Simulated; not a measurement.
# WS2: P on a W site, part 3 of 4

Aim: put P on a W site into a supercell of WS2 (P3m1 host), relax it, and see where its spin, its levels and any extra charge sit.

DFT PBE, scalar-relativistic, plane waves, PAW. The steps go on from the part before.

### 4 The neutral defect

Contents of input.yaml:

```yaml
crystal:
  lattice:
    - [-3.182954, -5.513038, 0.0]
    - [3.182954, -5.513038, 0.0]
    - [-1.591477, -2.756519, 28.532218]
  atoms:
    - { symbol: P, position: [0.834584474, 0.6686095737, 0.6592572547], spin: 0.2 }
    - { symbol: W, position: [0.3375463616, 0.6642118884, 0.6597342532], spin: 0.06 }
    - { symbol: W, position: [0.8341068664, 0.1677553902, 0.659753596], spin: 0.06 }
    - { symbol: W, position: [0.337388448, 0.1678557656, 0.6597121698], spin: 0.06 }
    - { symbol: W, position: [0.8777822323, 0.3329581851, 0.9108342048] }
    - { symbol: W, position: [0.3777682441, 0.3329789996, 0.91082271] }
    - { symbol: W, position: [0.8777794832, 0.832984416, 0.9108344189] }
    - { symbol: W, position: [0.377747433, 0.8329895542, 0.9108349955] }
    - { symbol: W, position: [0.6288543, 0.3332744319, 0.4086312389] }
    - { symbol: W, position: [0.1288743019, 0.3332970573, 0.4086194893] }
    - { symbol: W, position: [0.6288795343, 0.8332975432, 0.4086189992] }
    - { symbol: W, position: [0.1288518743, 0.8332813564, 0.4086192757] }
    - { symbol: S, position: [0.6835955954, 0.6663098205, 0.9658476518] }
    - { symbol: S, position: [0.1836053157, 0.6662857103, 0.9658519321] }
    - { symbol: S, position: [0.6835677231, 0.1663244139, 0.9658502735] }
    - { symbol: S, position: [0.183604502, 0.1663237271, 0.9658523237] }
    - { symbol: S, position: [0.9346877315, 0.6666185674, 0.463641087] }
    - { symbol: S, position: [0.4346647352, 0.6666792167, 0.4636368919] }
    - { symbol: S, position: [0.9347473485, 0.1665950898, 0.4636382976] }
    - { symbol: S, position: [0.4346587114, 0.1665905534, 0.4636431781] }
    - { symbol: S, position: [0.9740828497, 0.3383227895, 0.7125784646], spin: 0.2 }
    - { symbol: S, position: [0.4751493994, 0.3335199447, 0.7147302975] }
    - { symbol: S, position: [0.974146221, 0.8307418211, 0.7126195476], spin: 0.2 }
    - { symbol: S, position: [0.4818921668, 0.8306536865, 0.7125926648], spin: 0.2 }
    - { symbol: S, position: [0.7386079114, 0.6663119693, 0.8558196532] }
    - { symbol: S, position: [0.2385871107, 0.6663652066, 0.8558117163] }
    - { symbol: S, position: [0.738663645, 0.1662851753, 0.8558124843] }
    - { symbol: S, position: [0.2385883614, 0.1662823689, 0.8558109189] }
    - { symbol: S, position: [0.9897102154, 0.6666180039, 0.3535990077] }
    - { symbol: S, position: [0.4897172848, 0.6666004599, 0.353607822] }
    - { symbol: S, position: [0.9896862049, 0.1666336813, 0.3536062568] }
    - { symbol: S, position: [0.489717442, 0.1666313578, 0.3536012538] }
    - { symbol: S, position: [0.530169184, 0.333528764, 0.6047512634] }
    - { symbol: S, position: [0.0271096751, 0.3379479134, 0.6066850969], spin: 0.2 }
    - { symbol: S, position: [0.5343431269, 0.8308684244, 0.6066323484], spin: 0.2 }
    - { symbol: S, position: [0.027160347, 0.8309007078, 0.6066946262], spin: 0.2 }
magnetization:
  spin_polarized: true
basis:
  ecutwfc: 420
  fft_grid_basis: typed
kpoints:
  mp_grid: { grid: [2, 2, 2] }
hamiltonian:
  xc: pbe
  pseudopotentials: { kind: paw }
scf:
  occupations: { method: gaussian, width: 0.05 }
output:
  forces: true
  stress: false
  eigenvalues: true
  bader: true
  write_density: true
  volumetric_format: npy
  populations: true
```

Launch:

```sh
> dft run input.yaml --threads 4 --pin off --max-ram 10240MiB --backend cpu --events-out ev --progress --plain --runs-dir out
```

The program printed:

```text
Warning: RAYON_NUM_THREADS=4 ignored (pool sized by the plan → 4); use --threads N
Engine: dft, aarch64-unknown-linux-gnu
Pseudopotentials: kind: paw
Pseudopotential: P, paw, valence charge 5, recommended cutoff 420 eV (normal), P.paw
Pseudopotential: W, paw, valence charge 14, recommended cutoff 420 eV (normal), W.paw
Pseudopotential: S, paw, valence charge 6, recommended cutoff 420 eV (normal), S.paw
Functional definition: PBE
  parameter kappa = 0.804
  parameter beta = 0.06672455060314922
  exchange = pbe_x(kappa = kappa, mu = beta*pi^2/3)
  correlation = pbe_c(beta = beta)
Crystal: 36 atoms, lattice volume = 1001.352 Å³
Basis set: ecut = 420 eV, 19635 PW (Γ), exchange–correlation on 90×90×384 points (8 copies of the dense FFT grid, shifted against one another)
Bands: 189, of which v1, the nominal top of the filled ones, is band 152 counted from 1 (151 counted from 0)
Symmetry: 1 space group operations
Space group: P1 (ITA 1), of the structure as read, at distance tolerance 1.0e-4 Å
Magnetic group: BNS 1.1 (UNI 1), of the structure as read, at distance tolerance 1.0e-4 Å
k-points: 8
Non-local potential: P, projectors of the file, l = 0: 2, l = 1: 2, l = 2: 2
Non-local potential: W, projectors of the file, l = 0: 3, l = 1: 2, l = 2: 2, l = 3: 1
Non-local potential: S, projectors of the file, l = 0: 2, l = 1: 2, l = 2: 2
PAW form: soft (Blöchl's): semilocal exchange-correlation on the pseudo side does not see the compensation charge
PAW one-centre angular grid: P, 110 points (default); XC on 64 Gauss nodes
PAW one-centre angular grid: W, 590 points (default); XC on 64 Gauss nodes
PAW one-centre angular grid: S, 110 points (default); XC on 64 Gauss nodes
Starting moments: Σ|m| = 1.58 μB on 10 of 36 sites
Initial wavefunctions: pseudopotential atomic-orbital guess
Functional: x = pbe(κ = 0.804, μ = 0.2195149727645171), c = pbe(β = 0.06672455060314922)
SCF iter   1: F=—  HF=-136664.046783 eV  |F-HF|=—  |Δ(HF+E_count)|=         —  Δρ=1.86e-2 (↑1.82e-2 ↓1.86e-2)  dr2=1.53e1  dr2_m=3.98e-2  M=0.429 μB ∫|m|=0.445 μB  β_m=0.30  ethr=3.10e-3  ⟨swp⟩=7.2  Hψ=14335  notcnv=0
Mixer restart at iter 1: flushing history
preconditioner: auto → Resta (q_TF=auto, 2.235 Å⁻¹)  ε∞=4.9  [insulator: Δε(μ)=0.064 eV  Ē_g=8.702 eV  σ=0.050 eV  W_gap=0.53  n_scr=184 (ndim 8)  ℏωp=17.2 eV  f_vac=0.323  D(μ)=10.16/eV (n_scr^D=50)  ε∞_Penn≈4.9  vacuum switching on, ρ_ref=5.5e-3 e/Å³]
spin=Collinear: Resta preconditioning applied to the charge; magnetization (m = ρ↑ − ρ↓) channel mixes plain (no charge-response kernel on spin).
SCF iter   2: F=—  HF=-136663.196595 eV  |F-HF|=—  |Δ(HF+E_count)|=   8.50e-1  Δρ=1.22e-2 (↑1.18e-2 ↓1.22e-2)  dr2=6.58e0  dr2_m=2.08e-2  M=0.433 μB ∫|m|=0.440 μB  β_m=0.52  ethr=3.10e-3  ⟨swp⟩=3.0  Hψ=4976  notcnv=0  defer=482
SCF iter   3: F=—  HF=-136663.461771 eV  |F-HF|=—  |Δ(HF+E_count)|=   2.65e-1  Δρ=3.99e-3 (↑3.85e-3 ↓3.99e-3)  dr2=5.91e-1  dr2_m=1.72e-3  M=0.449 μB ∫|m|=0.460 μB  β_m=0.57  ethr=2.17e-3  ⟨swp⟩=2.0  Hψ=4680  notcnv=0  defer=482
SCF iter   4: F=—  HF=-136663.494099 eV  |F-HF|=—  |Δ(HF+E_count)|=   3.23e-2  Δρ=1.14e-3 (↑1.14e-3 ↓1.14e-3)  dr2=6.78e-2  dr2_m=1.22e-4  M=0.464 μB ∫|m|=0.489 μB  β_m=0.74  ethr=1.95e-4  ⟨swp⟩=3.0  Hψ=4951  notcnv=0  defer=496
SCF iter   5: F=—  HF=-136663.499987 eV  |F-HF|=—  |Δ(HF+E_count)|=   5.89e-3  Δρ=3.05e-4 (↑3.05e-4 ↓2.91e-4)  dr2=7.76e-3  dr2_m=1.40e-5  M=0.478 μB ∫|m|=0.507 μB  β_m=0.84  ethr=2.24e-5  ⟨swp⟩=2.0  Hψ=4807  notcnv=0  defer=496
SCF iter   6: F=—  HF=-136663.502440 eV  |F-HF|=—  |Δ(HF+E_count)|=   2.45e-3  Δρ=1.36e-4 (↑1.36e-4 ↓1.36e-4)  dr2=1.99e-3  dr2_m=1.10e-6  M=0.482 μB ∫|m|=0.512 μB  β_m=0.89  ethr=2.56e-6  ⟨swp⟩=2.0  Hψ=4418  notcnv=0  defer=496
SCF iter   7: F=—  HF=-136663.502849 eV  |F-HF|=—  |Δ(HF+E_count)|=   4.10e-4  Δρ=1.05e-4 (↑1.05e-4 ↓1.05e-4)  dr2=1.75e-3  dr2_m=5.86e-8  M=0.483 μB ∫|m|=0.514 μB  β_m=0.72  ethr=6.56e-7  ⟨swp⟩=2.0  Hψ=4588  notcnv=0  defer=496
SCF iter   8: F=—  HF=-136663.502671 eV  |F-HF|=—  |Δ(HF+E_count)|=   1.78e-4  Δρ=3.38e-5 (↑3.38e-5 ↓3.34e-5)  dr2=8.52e-5  dr2_m=5.96e-8  M=0.484 μB ∫|m|=0.514 μB  β_m=0.82  ethr=5.79e-7  ⟨swp⟩=2.0  Hψ=3826  notcnv=0  defer=496
SCF iter   9: F=—  HF=-136663.502698 eV  |F-HF|=—  |Δ(HF+E_count)|=   2.64e-5  Δρ=1.84e-5 (↑1.83e-5 ↓1.84e-5)  dr2=5.78e-5  dr2_m=2.83e-9  M=0.483 μB ∫|m|=0.514 μB  β_m=0.68  ethr=2.81e-8  ⟨swp⟩=2.6  Hψ=4755  notcnv=0  defer=496
SCF iter  10: F=—  HF=-136663.502692 eV  |F-HF|=—  |Δ(HF+E_count)|=   5.30e-6  Δρ=7.60e-6 (↑7.60e-6 ↓7.45e-6)  dr2=5.02e-6  dr2_m=5.24e-9  M=0.483 μB ∫|m|=0.514 μB  β_m=0.72  ethr=1.91e-8  ⟨swp⟩=2.0  Hψ=3958  notcnv=0  defer=496
SCF iter  11: F=—  HF=-136663.502694 eV  |F-HF|=—  |Δ(HF+E_count)|=   1.26e-6  Δρ=2.75e-6 (↑2.75e-6 ↓2.73e-6)  dr2=5.09e-7  dr2_m=7.74e-10  M=0.483 μB ∫|m|=0.514 μB  β_m=0.79  ethr=1.66e-9  ⟨swp⟩=2.0  Hψ=4324  notcnv=0  defer=496
SCF iter  12: F=—  HF=-136663.502694 eV  |F-HF|=—  |Δ(HF+E_count)|=   2.70e-7  Δρ=1.13e-6 (↑1.13e-6 ↓1.13e-6)  dr2=1.36e-7  dr2_m=7.73e-11  M=0.483 μB ∫|m|=0.514 μB  β_m=0.72  ethr=1.68e-10  ⟨swp⟩=2.0  Hψ=4718  notcnv=0  defer=496
SCF iter  13: F=-136663.502694 eV  HF=-136663.502694 eV  |F-HF|=3.17e-9  |Δ(HF+E_count)|=   2.36e-9  Δρ=2.87e-7 (↑2.87e-7 ↓2.84e-7)  dr2=5.15e-9  dr2_m=1.81e-11  M=0.483 μB ∫|m|=0.514 μB  ethr=3.30e-11  ⟨swp⟩=12.8  Hψ=14170  notcnv=0
SCF 1 converged in 13 iterations: F = -136663.502694 eV  dr2 = 5.15e-9
SCF converged after 13 iterations
Magnetization: 0.4834 μB (151.7417 up, 151.2583 down)
Absolute magnetization: 0.5144 μB (∫|ρ↑−ρ↓|, with the PAW one-centre terms)
Spin contamination: 0.0005 ħ² per cell (⟨S²⟩ above its minimum at these occupations)
Per-site moments (μB) at R_I (Å): [(0.0022897648946787878, 0.9670158706393627), (0.05677631072123716, 0.9872407163452598), (0.05830540399710968, 0.9867915040660508), (0.05740299933702417, 0.9869507588643099), (3.925356404677742e-5, 0.9969348080681578), (3.3918440133118726e-6, 0.9969989640588811), (3.9204016566603435e-5, 0.9969334435921875), (3.965697554625868e-5, 0.9969379049108529), (1.0044617569606468e-6, 0.9969846852243355), (3.8791528867054034e-5, 0.9969409537658218), (3.8887572938195485e-5, 0.9969390941124945), (3.9173153566645476e-5, 0.9969354990315404), (2.6753565544877425e-5, 0.9969571683724023), (2.8420073747434594e-6, 0.9969600177775966), (2.9246248683218458e-6, 0.9969566922427688), (2.8753881699786303e-6, 0.9969578842080289), (0.00010411851983016085, 0.9969607711914996), (1.553917874836427e-5, 0.9969384730667125), (1.7889886323950456e-5, 0.9969354990315404), (1.6552510273679505e-5, 0.9969390941124945), (0.012104443789310304, 0.9787846059935625), (0.009202134493726914, 0.9922335180992744), (0.012132696730363473, 0.9757749055962697), (0.01210271296788814, 0.9714739710379955), (0.0001022513053592729, 0.996968079969236), (1.770370710673911e-5, 0.9969334435921875), (2.029950621786312e-5, 0.9969353223837004), (1.8869188209562195e-5, 0.9969348080681578), (2.723590496408962e-5, 0.9969474499620373), (2.37977106014258e-6, 0.9969570896632121), (2.428773729871318e-6, 0.9969563283496563), (2.376371956912542e-6, 0.9969604502256804), (0.009210776704689096, 0.992118037801265), (0.011294038685238705, 0.9738130010180109), (0.011350756505563716, 0.9670158706393627), (0.011332323688269372, 0.9701119038813172)]
Free energy (F): -136663.502694 eV
Harris-Foulkes:  -136663.502694 eV  (|F-HF|=3.17e-9)
Internal energy: -136663.492203 eV  (E = F + TS)
E sigma→0 (E₀):  -136663.497449 eV
Entropy (-TS):   -0.010491 eV (-0.291 meV/atom)
Fermi energy:    5.252131 eV
--- Per-component energies (eV) ---
  E_band       = -3857.825912
  E_kinetic    = 7609.204397
  E_local      = -107611.287695  (includes V_loc(G=0)·N_el)
  E_nonlocal   = 721.509549
  E_hartree    = 50861.489446
  E_xc         = -5336.520267
  E_vxc        = -4797.070625  (∫ρ·V_xc dr)
  E_paw        = -109163.902811  (= ΣΔE_a)
  E_vpaw       = -1503.151585  (= ΣTr[D̂ρ^β])
  E_aug_tail   = -0.000652  (compensation charges beyond the density's cutoff)
  E_ewald      = 26256.015829
  E_smearing   = -0.010491  (= −TS)
  E_closure    = 0.000000  (closes the sum)
  Σ components = -136663.502694   (vs F -136663.502694, Δ=0.00e0)
--- Forces (eV/Å), atoms counted from 1 ---
  atom   1  P     -0.01200588    -0.00194682     0.00792513
  atom   2  W      0.00598218     0.00137285    -0.00200841
  atom   3  W      0.01046166     0.00309239    -0.00728556
  atom   4  W     -0.00007486     0.00273847     0.00345838
  atom   5  W      0.00400505    -0.00160308     0.00009661
  atom   6  W     -0.00051708    -0.00044358    -0.00008540
  atom   7  W      0.00045703     0.00415185     0.00024232
  atom   8  W     -0.00394343    -0.00212195     0.00023272
  atom   9  W      0.00028245    -0.00202426    -0.00020313
  atom  10  W      0.00176241     0.00083955    -0.00019531
  atom  11  W     -0.00172448     0.00119337    -0.00029999
  atom  12  W     -0.00032652    -0.00001417    -0.00019911
  atom  13  S     -0.00002085    -0.00004840     0.00121968
  atom  14  S      0.00038847    -0.00016752    -0.00200210
  atom  15  S     -0.00036429    -0.00019072    -0.00153919
  atom  16  S      0.00002963     0.00038179    -0.00202657
  atom  17  S      0.00001420    -0.00022195    -0.00143520
  atom  18  S      0.00013994     0.00014905    -0.00082747
  atom  19  S     -0.00013622     0.00016671    -0.00101112
  atom  20  S     -0.00000540    -0.00006519    -0.00216242
  atom  21  S      0.00222573    -0.00205945    -0.00099416
  atom  22  S     -0.00670196    -0.00325992    -0.00080522
  atom  23  S     -0.00008633     0.00464870    -0.00397443
  atom  24  S      0.00423975     0.00194828     0.00014470
  atom  25  S     -0.00005702     0.00002071    -0.00007250
  atom  26  S      0.00038325    -0.00017026     0.00195834
  atom  27  S     -0.00038145    -0.00023425     0.00165484
  atom  28  S      0.00006246     0.00042463     0.00209685
  atom  29  S      0.00004674    -0.00015880     0.00026632
  atom  30  S      0.00014697     0.00005872     0.00053474
  atom  31  S     -0.00013175     0.00010995     0.00085091
  atom  32  S     -0.00004125     0.00000383     0.00199297
  atom  33  S     -0.00814214    -0.00513812    -0.00018715
  atom  34  S      0.00254399    -0.00207718     0.00274701
  atom  35  S      0.00154059     0.00075533     0.00273541
  atom  36  S     -0.00005182    -0.00010981    -0.00082255
  max |Σ_I F_I| component: 1.99e-5 eV/Å
--- Band table (eV; the first three rows and the last of 16) ---
  k-point 0 ↑: bands = ["-69.1434", "-69.1381", "-69.1273", "-69.1263", "-69.1263", "-69.1220", "-69.1210", "-69.1210", "-69.0461", "-69.0342", "-69.0314", "-33.5997", "-33.5996", "-33.5991", "-33.5943", "-33.5943", "-33.5937", "-33.5804", "-33.4281", "-33.4260", "-33.4204", "-33.4151", "-33.3595", "-33.3585", "-33.3584", "-33.3542", "-33.3531", "-33.3531", "-33.3467", "-33.3466", "-33.3464", "-33.3413", "-33.3413", "-33.3411", "-33.3157", "-33.2689", "-33.2681", "-33.2681", "-33.2673", "-33.2628", "-33.2628", "-33.2601", "-33.2568", "-33.2536", "-10.7389", "-9.9546", "-9.9493", "-8.4725", "-8.3257", "-8.3184", "-8.3043", "-8.0723", "-8.0416", "-7.8441", "-7.8439", "-7.8422", "-7.8386", "-7.8386", "-7.8369", "-7.6999", "-7.5837", "-7.5834", "-7.5819", "-7.5784", "-7.5783", "-7.5762", "-7.2368", "-7.2180", "-4.8910", "-1.9160", "-1.8962", "-1.6695", "-1.6682", "-1.6681", "-1.6641", "-1.6628", "-1.6628", "-1.5621", "-1.5513", "-1.5084", "-1.3463", "-0.3319", "-0.3318", "-0.3317", "-0.3265", "-0.3262", "-0.3260", "-0.1175", "-0.1111", "0.2039", "0.2416", "0.3872", "0.3935", "0.3937", "0.3951", "0.4005", "0.4018", "0.7236", "1.3933", "1.3976", "1.3976", "1.3980", "1.4029", "1.4030", "1.4030", "1.7090", "1.7195", "1.9163", "1.9226", "1.9557", "1.9557", "1.9611", "1.9611", "2.2355", "2.4776", "2.6188", "2.6348", "2.6508", "2.6673", "2.6681", "2.6706", "2.6734", "2.6753", "2.6787", "2.8599", "2.9427", "3.0106", "3.0178", "3.1834", "3.1834", "3.1888", "3.1888", "3.5264", "3.5275", "3.5278", "3.5322", "3.5328", "3.5329", "3.5892", "3.8796", "3.8797", "3.8804", "3.8849", "3.8849", "3.8859", "4.2674", "4.3473", "4.3509", "4.4297", "4.4692", "4.7694", "4.7879", "6.2906", "7.6583", "7.6585", "7.6589", "7.6639", "7.6639", "7.6640", "7.6843", "7.6844", "7.6853", "7.6896", "7.6897", "7.6977", "7.7083", "7.8346", "7.8346", "7.8400", "7.8400", "7.9879", "8.0885", "8.0898", "8.1035", "8.1041", "8.1058", "8.1172", "8.1190", "8.1262", "8.1350", "8.1380", "8.7827", "8.7877", "8.8045", "8.8252", "8.8257", "8.8316", "9.0173", "9.0388"]
[... 3 lines left out ...]
--- Löwdin populations: 36 sites ---
  site symbol       q [e]    m [muB]
     0      P      4.4127    -0.0007
     1      W     13.5134     0.0993
     2      W     13.5134     0.1018
     3      W     13.5134     0.1003
     4      W     13.5291     0.0001
     5      W     13.5290     0.0000
     6      W     13.5291     0.0001
     7      W     13.5291     0.0001
     8      W     13.5290     0.0000
     9      W     13.5291     0.0001
    10      W     13.5291     0.0001
    11      W     13.5291     0.0001
    12      S      6.1158     0.0000
    13      S      6.1158     0.0000
    14      S      6.1158     0.0000
    15      S      6.1158     0.0000
    16      S      6.1146     0.0000
    17      S      6.1164     0.0000
    18      S      6.1163     0.0000
    19      S      6.1163     0.0000
    20      S      6.1334     0.0237
    21      S      6.0992     0.0055
    22      S      6.1311     0.0237
    23      S      6.1276     0.0236
    24      S      6.1145     0.0000
    25      S      6.1163     0.0000
    26      S      6.1162     0.0000
    27      S      6.1162     0.0000
    28      S      6.1157     0.0000
    29      S      6.1158     0.0000
    30      S      6.1158     0.0000
    31      S      6.1157     0.0000
    32      S      6.1002     0.0056
    33      S      6.1332     0.0224
    34      S      6.1278     0.0224
    35      S      6.1300     0.0224
  spilling = 0.009832 (of n_electrons = 303.000000)
--- Bader charges: 36 sites ---
  site symbol  charge [e]  shift [e]    m [muB]
     0      P      0.7905     0.0034     0.0135
     1      W      1.4273     0.0050     0.0913
     2      W      1.4260     0.0050     0.0936
     3      W      1.4268     0.0050     0.0923
     4      W      1.3746     0.0048     0.0001
     5      W      1.3745     0.0048     0.0000
     6      W      1.3746     0.0048     0.0001
     7      W      1.3746     0.0048     0.0001
     8      W      1.3746     0.0048     0.0000
     9      W      1.3746     0.0048     0.0001
    10      W      1.3746     0.0048     0.0001
    11      W      1.3746     0.0048     0.0001
    12      S     -0.6874     0.0024     0.0000
    13      S     -0.6873     0.0024     0.0000
    14      S     -0.6873     0.0024     0.0000
    15      S     -0.6873     0.0024     0.0000
    16      S     -0.6855     0.0024     0.0003
    17      S     -0.6872     0.0024     0.0001
    18      S     -0.6871     0.0024     0.0001
    19      S     -0.6872     0.0024     0.0001
    20      S     -0.6133     0.0021     0.0259
    21      S     -0.6970     0.0025     0.0185
    22      S     -0.6128     0.0022     0.0262
    23      S     -0.6122     0.0023     0.0265
    24      S     -0.6854     0.0024     0.0003
    25      S     -0.6871     0.0024     0.0001
    26      S     -0.6870     0.0024     0.0001
    27      S     -0.6871     0.0024     0.0001
    28      S     -0.6873     0.0024     0.0000
    29      S     -0.6873     0.0024     0.0000
    30      S     -0.6873     0.0024     0.0000
    31      S     -0.6873     0.0024     0.0000
    32      S     -0.6983     0.0025     0.0186
    33      S     -0.6143     0.0022     0.0248
    34      S     -0.6133     0.0024     0.0254
    35      S     -0.6137     0.0023     0.0251
  estimated error of the sums over rays = 4.2e-4 e
```

It took 3.1 min on 4 threads of Arm Neoverse V2, shared host; peak memory 5.1 GiB.

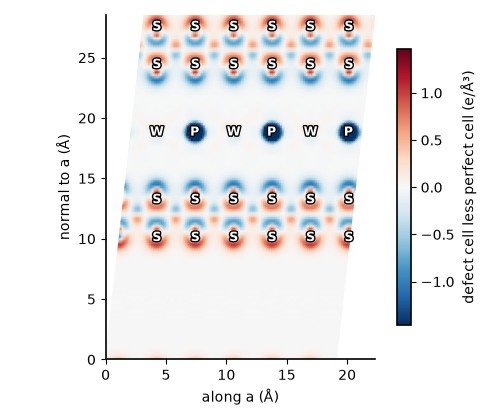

Density of the defect cell less that of the perfect one in a lattice plane of the grid's cell (edges 6.37 and 28.71 Å, at 0.664 of the third edge), which holds P and W and S; moved atoms show as pairs of gain and loss.

(Continued in part 4 of 4.)
